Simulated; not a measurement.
## Geometry relaxation of Co$_{3}$O$_{4}$ (part 1 of 2)

Co$_{3}$O$_{4}$ (14 atoms in the cell), computed with DFT PBE, scalar-relativistic, plane waves, PAW, spin-polarised.

The structure derives from an entry of the Crystallography Open Database. Figures and captions count atoms from 1; the log counts them from 0 in places.

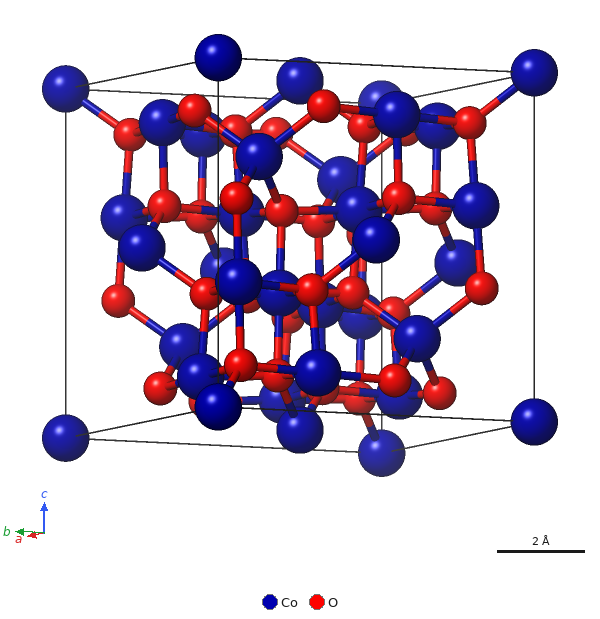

Fig. 1: The input geometry (ball-and-stick view of the cell 4 times as large as that of the calculation, set on its symmetry axes, seen at an oblique angle). Near neighbours in the crystal (not all of them lie inside the picture): Co has 6 O at 1.93 Å; Co has 4 O at 1.93 Å; O has 4 Co at 1.93 Å.

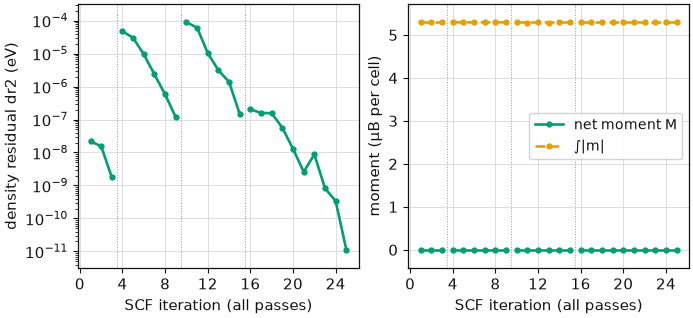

Fig. 2: Convergence of the self-consistent field: density residual dr2 and magnetic moment against the SCF iteration. The dotted lines part the SCF passes of the relaxation: geometry steps, rejected trials and re-solves on a re-selected basis. The passes take 3, 6, 6 and 10 iterations. The net moment stays at 0.0 μB per cell.

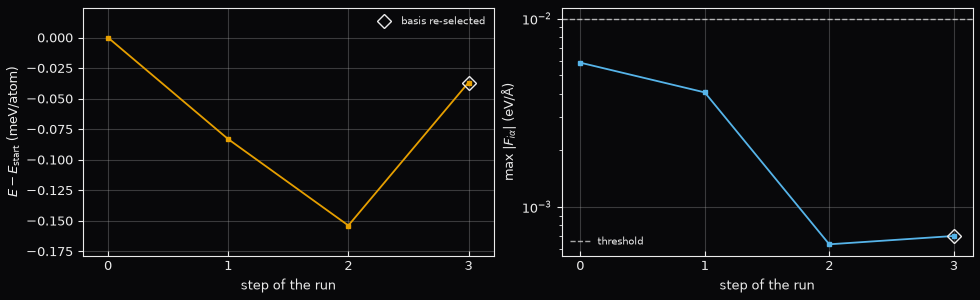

Fig. 3: Progress of the relaxation, step by step (the first geometry is step 0 here and step 1 in the log). Over 2 geometry steps the energy falls by 0.2 meV per atom. The largest force component goes from 0.0058 to 0.0007 eV/Å. The pressure goes from −0.48 to −0.02 GPa. No atom moves by more than 0.005 Å relative to the cell. Cell: a = b = c 8.102 → 8.096 Å (−0.1 %). Volume −0.2 %. The space group stays Fd-3m (No. 227). A last SCF at the same geometry on a re-selected plane-wave basis shifts the energy by +0.1 meV per atom.

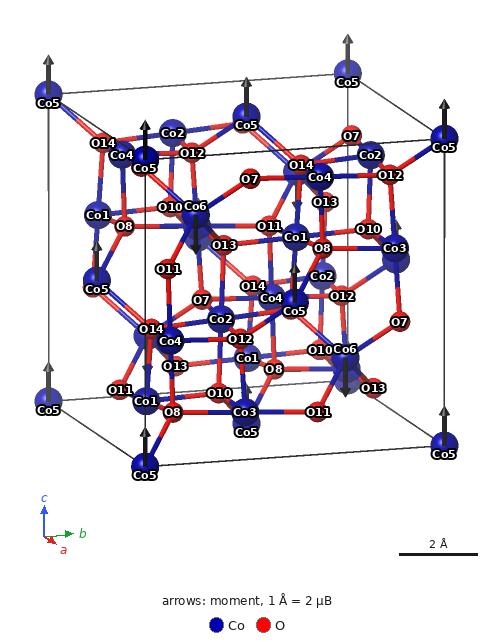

Fig. 4: Magnetic moments of the sites as black arrows (ball-and-stick view of the cell 4 times as large as that of the calculation, set on its symmetry axes, seen slightly off an axis; atoms are numbered from 1 in the order of the input); small moments hardly show. The run is collinear, so the axis drawn is arbitrary. Site moments: Co6 (−2.12 μB); Co5 (2.12 μB); O10, O14 (0.05 μB); O7, O11 (−0.05 μB); O8, O12 (0.05 μB); O9, O13 (−0.05 μB). They are counted near the atoms and needn't add up to the moment of the cell.

These pictures come from the run below.

**Input**
```yaml
crystal:
  lattice:
    - [0.0, 4.051092176, 4.051092176]
    - [4.051092176, 0.0, 4.051092176]
    - [4.051092176, 4.051092176, 0.0]
  atoms:
    - { symbol: Co, position: [0.625, 0.625, 0.625], spin: 0.05 }
    - { symbol: Co, position: [0.125, 0.625, 0.625], spin: 0.05 }
    - { symbol: Co, position: [0.625, 0.625, 0.125], spin: -0.05 }
    - { symbol: Co, position: [0.625, 0.125, 0.625], spin: -0.05 }
    - { symbol: Co, position: [0.0, 0.0, 0.0], spin: 2.34 }
    - { symbol: Co, position: [0.25, 0.25, 0.25], spin: -2.34 }
    - { symbol: O, position: [0.3878328411, 0.3878328411, 0.3878328411] }
    - { symbol: O, position: [0.4134985233, 0.8621671589, 0.8621671589] }
    - { symbol: O, position: [0.3878328411, 0.3878328411, 0.8365014767] }
    - { symbol: O, position: [0.8621671589, 0.4134985233, 0.8621671589] }
    - { symbol: O, position: [0.8365014767, 0.3878328411, 0.3878328411] }
    - { symbol: O, position: [0.8621671589, 0.8621671589, 0.8621671589] }
    - { symbol: O, position: [0.3878328411, 0.8365014767, 0.3878328411] }
    - { symbol: O, position: [0.8621671589, 0.8621671589, 0.4134985233] }
basis:
  ecutwfc: 420
  ecutrho_ratio: 4
kpoints:
  mp_grid: { grid: [8, 8, 8] }
hamiltonian:
  xc: pbe
scf:
  occupations: { method: gaussian, width: 0.05 }
  lower_state_search: "off"
output:
  forces: true
  stress: true
  eigenvalues: true
  populations: true
magnetization:
  spin_polarized: true
relax:
  f_tol: 0.01
  max_steps: 30
  cell: { stress_tol: 0.05 }
checkpoint:
  read: start.run
  write: ck
  compress: false
  write_wavefunctions: false
  write_every: 100000
```

Command:
```bash
dft run input.yaml --threads 2 --pin off --max-ram 5120MiB --backend cpu --events-out ev --progress --plain --runs-dir out
```

**Output**
```
Warning: checkpoint.read: spin seed differs: saved f29a5591255b…, current e00be629a07e…; the loaded state replaces the seed-built initial guess (but the starting_ns of a DFT+U solve that opens without the state's occupation matrices), so the run may converge into the producing seed's basin, or, where the symmetry group that follows from this deck's starting moments and starting_ns does not hold the saved magnetisation, lose that magnetisation at its first build. Where atoms have moved since the state was saved, this difference can also decide whether moments are moved with them. A self-consistent run of this deck without the state starts from its starting moments and, under a DFT+U term, its starting_ns
Engine: dft, x86_64-unknown-linux-gnu
Pseudopotentials: kind: paw
Pseudopotential: Co, paw, valence charge 17, recommended cutoff 420 eV (normal), Co.paw
Pseudopotential: O, paw, valence charge 6, recommended cutoff 420 eV (normal), O.paw
Functional definition: PBE
  parameter kappa = 0.804
  parameter beta = 0.06672455060314922
  exchange = pbe_x(kappa = kappa, mu = beta*pi^2/3)
  correlation = pbe_c(beta = beta)
Crystal: 14 atoms, lattice volume = 132.968 Å³
Basis set: ecut = 420 eV, 2637 PW (Γ), exchange–correlation on 80×80×80 points (8 copies of the dense FFT grid, shifted against one another)
Bands: 93, of which v1, the nominal top of the filled ones, is band 75 counted from 1 (74 counted from 0)
Symmetry: 4 space group operations
Space group: Imm2 (ITA 44), of the structure as read, at distance tolerance 5.1e-5 Å
Magnetic group: BNS 109.242 (UNI 902), of the structure as read, at distance tolerance 5.1e-5 Å
k-points: 95 of 512 (time reversal used)
Non-local potential: Co, projectors of the file, l = 0: 3, l = 1: 2, l = 2: 3, l = 3: 1
Non-local potential: O, projectors of the file, l = 0: 2, l = 1: 2, l = 2: 1
PAW form: soft (Blöchl's): semilocal exchange-correlation on the pseudo side does not see the compensation charge
PAW one-centre angular grid: Co, 590 points (default); XC on 64 Gauss nodes
PAW one-centre angular grid: O, 110 points (default); XC on 64 Gauss nodes
Initial density: read from a saved state, or passed on in memory by an earlier SCF of this step, an earlier step, the calling program or the single point that the run made first
Stability of the state it starts from, as read at its close in the collinear treatment: not read negative (Ritz values of 1 − χ₀K, real part plus size of imaginary part, from 0.43 to 0.48, by its mixing steps under the symmetry group of the SCF that read it); its run was given moments
Starting moments: Σ|m| = 4.88 μB on 6 of 14 sites; this step starts from the density that it was given
Initial wavefunctions: pseudopotential atomic-orbital guess
Functional: x = pbe(κ = 0.804, μ = 0.2195149727645171), c = pbe(β = 0.06672455060314922)
iter 1 solved again at ethr=1.37e-7 eV; its pass at ethr=3.10e-3 eV (dr2=2.05e-4 eV) is discarded
SCF iter   1: F=—  HF=-35290.922038 eV  |F-HF|=—  |Δ(HF+E_count)|=         —  Δρ=2.82e-6 (↑2.77e-6 ↓2.82e-6)  dr2=2.17e-8  dr2_m=2.55e-9  M=0.000 μB ∫|m|=5.296 μB  β_m=0.30  ethr=1.37e-7  ⟨swp⟩=4.0  Hψ=107204  notcnv=0
eigensolver tolerance schedule: the retry pair's looser diagonalisation over-reported the residual by 9430.57 of it (diagonalisation noise at 0.71 of the residual, at the tolerance the schedule requests for it); recorded, not acted on — ethr = c·dr2/N_el stays at c = 1.0e-1
preconditioner: auto → Resta (q_TF=auto, 2.784 Å⁻¹)  ε∞=11.4  [insulator: Δε(μ)=0.349 eV  Ē_g=10.092 eV  σ=0.050 eV  W_gap=1.00  n_scr=58 (ndim 8)  ℏωp=32.5 eV  f_vac=0.039  D(μ)=0.00/eV (n_scr^D=0)  ε∞_Penn≈11.4]
spin=Collinear: Resta preconditioning applied to the charge; magnetization (m = ρ↑ − ρ↓) channel mixes plain (no charge-response kernel on spin).
SCF iter   2: F=—  HF=-35290.922080 eV  |F-HF|=—  |Δ(HF+E_count)|=   4.19e-5  Δρ=2.40e-6 (↑2.00e-6 ↓2.40e-6)  dr2=1.55e-8  dr2_m=1.23e-9  M=-0.000 μB ∫|m|=5.296 μB  β_m=0.26  ethr=1.45e-11  ⟨swp⟩=7.4  Hψ=66371  notcnv=0
SCF iter   3: F=-35290.922080 eV  HF=-35290.922080 eV  |F-HF|=1.67e-10  |Δ(HF+E_count)|=  9.31e-10  Δρ=1.28e-6 (↑1.28e-6 ↓1.21e-6)  dr2=1.76e-9  dr2_m=1.30e-9  M=-0.000 μB ∫|m|=5.296 μB  ethr=1.03e-11  ⟨swp⟩=1.7  Hψ=36783  notcnv=0
SCF 1 converged in 3 iterations: F = -35290.922080 eV  dr2 = 1.76e-9
  greatest PAW one-centre occupation: 1.003 electrons in one spin orbital (limit 2), on the Co atom at site 4 (counted from 0), in its partial waves of l = 1
relax step   1: F+E_penalty+E_count = -35290.92208028 eV  Δ(F+E_penalty+E_count) = +0.000e0 eV  max|allowed force component| = 5.847e-3 eV/Å  Δτ_max = 0.0000 Å  P = -0.479 GPa  Ω = 132.968 Å³  (3 SCF iters, dr2 threshold 1.00e-7 eV, accepted)
Crystal: 14 atoms, lattice volume = 132.818 Å³
Initial density: handed on by an earlier stage of this run
Initial wavefunctions: those handed on with the density
iter 1 solved again at ethr=3.92e-8 eV; its pass at ethr=3.10e-3 eV (dr2=5.87e-5 eV) is discarded
SCF iter   1: F=—  HF=-35290.923246 eV  |F-HF|=—  |Δ(HF+E_count)|=         —  Δρ=1.04e-4 (↑1.04e-4 ↓1.04e-4)  dr2=4.77e-5  dr2_m=1.23e-6  M=-0.000 μB ∫|m|=5.295 μB  β_m=0.30  ethr=3.92e-8  ⟨swp⟩=2.0  Hψ=66274  notcnv=0
preconditioner: auto → Resta (q_TF=auto, 2.784 Å⁻¹)  ε∞=11.4  [insulator: Δε(μ)=0.348 eV  Ē_g=10.101 eV  σ=0.050 eV  W_gap=1.00  n_scr=58 (ndim 8)  ℏωp=32.5 eV  f_vac=0.039  D(μ)=0.00/eV (n_scr^D=0)  ε∞_Penn≈11.4]
spin=Collinear: Resta preconditioning applied to the charge; magnetization (m = ρ↑ − ρ↓) channel mixes plain (no charge-response kernel on spin).
SCF iter   2: F=—  HF=-35290.923245 eV  |F-HF|=—  |Δ(HF+E_count)|=   7.12e-7  Δρ=1.11e-4 (↑1.11e-4 ↓1.11e-4)  dr2=2.98e-5  dr2_m=5.16e-6  M=-0.000 μB ∫|m|=5.293 μB  β_m=0.28  ethr=3.18e-8  ⟨swp⟩=2.0  Hψ=19810  notcnv=0
SCF iter   3: F=—  HF=-35290.923243 eV  |F-HF|=—  |Δ(HF+E_count)|=   1.41e-6  Δρ=5.31e-5 (↑5.31e-5 ↓5.31e-5)  dr2=9.49e-6  dr2_m=1.12e-6  M=-0.000 μB ∫|m|=5.294 μB  β_m=0.36  ethr=1.99e-8  ⟨swp⟩=1.7  Hψ=18007  notcnv=0
SCF iter   4: F=—  HF=-35290.923244 eV  |F-HF|=—  |Δ(HF+E_count)|=   4.04e-7  Δρ=3.03e-5 (↑3.03e-5 ↓3.03e-5)  dr2=2.33e-6  dr2_m=6.43e-7  M=0.000 μB ∫|m|=5.294 μB  β_m=0.38  ethr=6.33e-9  ⟨swp⟩=1.0  Hψ=17670  notcnv=0
SCF iter   5: F=—  HF=-35290.923244 eV  |F-HF|=—  |Δ(HF+E_count)|=   6.02e-8  Δρ=1.36e-5 (↑1.36e-5 ↓1.36e-5)  dr2=5.76e-7  dr2_m=3.94e-8  M=-0.000 μB ∫|m|=5.294 μB  β_m=0.39  ethr=1.55e-9  ⟨swp⟩=2.0  Hψ=21280  notcnv=0
SCF iter   6: F=-35290.923244 eV  HF=-35290.923244 eV  |F-HF|=2.50e-8  |Δ(HF+E_count)|=   5.99e-8  Δρ=5.39e-6 (↑5.39e-6 ↓5.38e-6)  dr2=1.17e-7  dr2_m=1.21e-9  M=0.000 μB ∫|m|=5.294 μB  ethr=3.83e-10  ⟨swp⟩=3.0  Hψ=46740  notcnv=0
SCF 2 converged in 6 iterations: F = -35290.923244 eV  dr2 = 1.17e-7
relax step   2: F+E_penalty+E_count = -35290.92324400 eV  Δ(F+E_penalty+E_count) = -1.164e-3 eV  max|allowed force component| = 4.064e-3 eV/Å  Δτ_max = 0.0004 Å  P = -0.243 GPa  Ω = 132.818 Å³  energy of the carried Pulay correction = +8.010e-4 eV  (6 SCF iters, dr2 threshold 5.74e-7 eV, accepted)
Crystal: 14 atoms, lattice volume = 132.659 Å³
iter 1 solved again at ethr=6.74e-8 eV; its pass at ethr=3.10e-3 eV (dr2=1.01e-4 eV) is discarded
SCF iter   1: F=—  HF=-35290.924237 eV  |F-HF|=—  |Δ(HF+E_count)|=         —  Δρ=1.37e-4 (↑1.37e-4 ↓1.37e-4)  dr2=8.90e-5  dr2_m=1.02e-6  M=0.000 μB ∫|m|=5.292 μB  β_m=0.30  ethr=6.74e-8  ⟨swp⟩=2.0  Hψ=66108  notcnv=0
preconditioner: auto → Resta (q_TF=auto, 2.785 Å⁻¹)  ε∞=11.4  [insulator: Δε(μ)=0.347 eV  Ē_g=10.110 eV  σ=0.050 eV  W_gap=1.00  n_scr=58 (ndim 8)  ℏωp=32.6 eV  f_vac=0.039  D(μ)=0.00/eV (n_scr^D=0)  ε∞_Penn≈11.4]
spin=Collinear: Resta preconditioning applied to the charge; magnetization (m = ρ↑ − ρ↓) channel mixes plain (no charge-response kernel on spin).
SCF iter   2: F=—  HF=-35290.924237 eV  |F-HF|=—  |Δ(HF+E_count)|=   8.66e-7  Δρ=1.52e-4 (↑1.52e-4 ↓1.52e-4)  dr2=6.10e-5  dr2_m=8.30e-6  M=-0.000 μB ∫|m|=5.290 μB  β_m=0.25  ethr=5.94e-8  ⟨swp⟩=2.0  Hψ=20106  notcnv=0
SCF iter   3: F=—  HF=-35290.924233 eV  |F-HF|=—  |Δ(HF+E_count)|=   3.61e-6  Δρ=6.07e-5 (↑6.07e-5 ↓6.07e-5)  dr2=1.03e-5  dr2_m=1.89e-6  M=-0.000 μB ∫|m|=5.291 μB  β_m=0.42  ethr=4.06e-8  ⟨swp⟩=1.1  Hψ=17686  notcnv=0
SCF iter   4: F=—  HF=-35290.924234 eV  |F-HF|=—  |Δ(HF+E_count)|=   9.76e-7  Δρ=3.46e-5 (↑3.46e-5 ↓3.45e-5)  dr2=3.12e-6  dr2_m=7.42e-7  M=0.000 μB ∫|m|=5.290 μB  β_m=0.44  ethr=6.84e-9  ⟨swp⟩=2.8  Hψ=26835  notcnv=0
SCF iter   5: F=—  HF=-35290.924234 eV  |F-HF|=—  |Δ(HF+E_count)|=   1.30e-7  Δρ=1.93e-5 (↑1.93e-5 ↓1.93e-5)  dr2=1.37e-6  dr2_m=2.55e-8  M=-0.000 μB ∫|m|=5.291 μB  β_m=0.42  ethr=2.08e-9  ⟨swp⟩=2.0  Hψ=21280  notcnv=0
SCF iter   6: F=-35290.924234 eV  HF=-35290.924234 eV  |F-HF|=1.49e-8  |Δ(HF+E_count)|=   2.07e-9  Δρ=5.80e-6 (↑5.80e-6 ↓5.80e-6)  dr2=1.46e-7  dr2_m=1.82e-9  M=0.000 μB ∫|m|=5.291 μB  ethr=9.85e-11  ⟨swp⟩=3.0  Hψ=52357  notcnv=0
SCF 3 converged in 6 iterations: F = -35290.924234 eV  dr2 = 1.46e-7
relax step   3: F+E_penalty+E_count = -35290.92423410 eV  Δ(F+E_penalty+E_count) = -9.901e-4 eV  max|allowed force component| = 6.342e-4 eV/Å  Δτ_max = 0.0005 Å  P = +0.005 GPa  Ω = 132.659 Å³  energy of the carried Pulay correction = +1.656e-3 eV  (6 SCF iters, dr2 threshold 1.48e-7 eV, accepted)
Initial wavefunctions: pseudopotential atomic-orbital guess (no wavefunctions were taken with the density)
iter 1 solved again at ethr=1.35e-7 eV; its pass at ethr=3.10e-3 eV (dr2=2.02e-4 eV) is discarded
SCF iter   1: F=—  HF=-35290.922604 eV  |F-HF|=—  |Δ(HF+E_count)|=         —  Δρ=1.31e-5 (↑1.31e-5 ↓1.30e-5)  dr2=2.03e-7  dr2_m=2.65e-9  M=0.000 μB ∫|m|=5.291 μB  β_m=0.30  ethr=1.35e-7  ⟨swp⟩=4.0  Hψ=107309  notcnv=0
spin=Collinear: Resta preconditioning applied to the charge; magnetization (m = ρ↑ − ρ↓) channel mixes plain (no charge-response kernel on spin).
SCF iter   2: F=—  HF=-35290.922595 eV  |F-HF|=—  |Δ(HF+E_count)|=   8.95e-6  Δρ=1.03e-5 (↑1.03e-5 ↓1.02e-5)  dr2=1.59e-7  dr2_m=7.36e-9  M=-0.000 μB ∫|m|=5.291 μB  β_m=0.45  ethr=1.35e-10  ⟨swp⟩=2.6  Hψ=32438  notcnv=0
SCF iter   3: F=—  HF=-35290.922595 eV  |F-HF|=—  |Δ(HF+E_count)|=   7.08e-8  Δρ=7.34e-6 (↑7.34e-6 ↓7.31e-6)  dr2=1.55e-7  dr2_m=1.39e-9  M=0.000 μB ∫|m|=5.291 μB  β_m=0.47  ethr=1.06e-10  ⟨swp⟩=2.0  Hψ=21280  notcnv=0
SCF iter   4: F=—  HF=-35290.922595 eV  |F-HF|=—  |Δ(HF+E_count)|=   3.86e-8  Δρ=3.51e-6 (↑3.48e-6 ↓3.51e-6)  dr2=5.60e-8  dr2_m=8.84e-10  M=0.000 μB ∫|m|=5.291 μB  β_m=0.49  ethr=1.03e-10  ⟨swp⟩=2.1  Hψ=23422  notcnv=0
SCF iter   5: F=—  HF=-35290.922595 eV  |F-HF|=—  |Δ(HF+E_count)|=   4.86e-9  Δρ=1.66e-6 (↑1.66e-6 ↓1.53e-6)  dr2=1.28e-8  dr2_m=1.81e-10  M=-0.000 μB ∫|m|=5.291 μB  β_m=0.46  ethr=3.73e-11  ⟨swp⟩=1.0  Hψ=17670  notcnv=0
SCF iter   6: F=—  HF=-35290.922595 eV  |F-HF|=—  |Δ(HF+E_count)|=   1.38e-9  Δρ=6.38e-7 (↑6.38e-7 ↓5.81e-7)  dr2=2.61e-9  dr2_m=3.58e-11  M=0.000 μB ∫|m|=5.291 μB  β_m=0.62  ethr=8.56e-12  ⟨swp⟩=1.9  Hψ=18068  notcnv=0
SCF iter   7: F=—  HF=-35290.922595 eV  |F-HF|=—  |Δ(HF+E_count)|=   2.01e-9  Δρ=1.73e-6 (↑1.23e-6 ↓1.73e-6)  dr2=8.71e-9  dr2_m=2.05e-10  M=-0.000 μB ∫|m|=5.291 μB  β_m=0.43  ethr=1.74e-12  ⟨swp⟩=2.0  Hψ=31445  notcnv=0  recentre
SCF iter   8: F=—  HF=-35290.922595 eV  |F-HF|=—  |Δ(HF+E_count)|=  5.02e-10  Δρ=4.82e-7 (↑4.82e-7 ↓4.66e-7)  dr2=8.22e-10  dr2_m=5.25e-11  M=0.000 μB ∫|m|=5.291 μB  β_m=0.56  ethr=1.74e-12  ⟨swp⟩=2.0  Hψ=20661  notcnv=0
SCF iter   9: F=—  HF=-35290.922595 eV  |F-HF|=—  |Δ(HF+E_count)|=    0.00e0  Δρ=3.08e-7 (↑3.08e-7 ↓2.86e-7)  dr2=3.36e-10  dr2_m=9.38e-12  M=0.000 μB ∫|m|=5.291 μB  β_m=0.40  ethr=1.00e-12  ⟨swp⟩=1.0  Hψ=17670  notcnv=0
SCF iter  10: F=-35290.922595 eV  HF=-35290.922595 eV  |F-HF|=7.28e-12  |Δ(HF+E_count)|=  3.64e-11  Δρ=6.69e-8 (↑6.69e-8 ↓5.59e-8)  dr2=1.12e-11  dr2_m=5.72e-13  M=-0.000 μB ∫|m|=5.291 μB  ethr=1.00e-12  ⟨swp⟩=2.0  Hψ=50350  notcnv=0
SCF 4 converged in 10 iterations: F = -35290.922595 eV  dr2 = 1.12e-11
  greatest PAW one-centre occupation: 1.003 electrons in one spin orbital (limit 2), on the Co atom at site 5 (counted from 0), in its partial waves of l = 1
```

Timing: the PBE cell relaxation behind this (14 atoms in its input) took 7.9 min on 2 threads of Intel Xeon at 2.7 GHz, with a peak memory of 1.7 GiB. The host was shared, so the time is rough. The program was a development build.
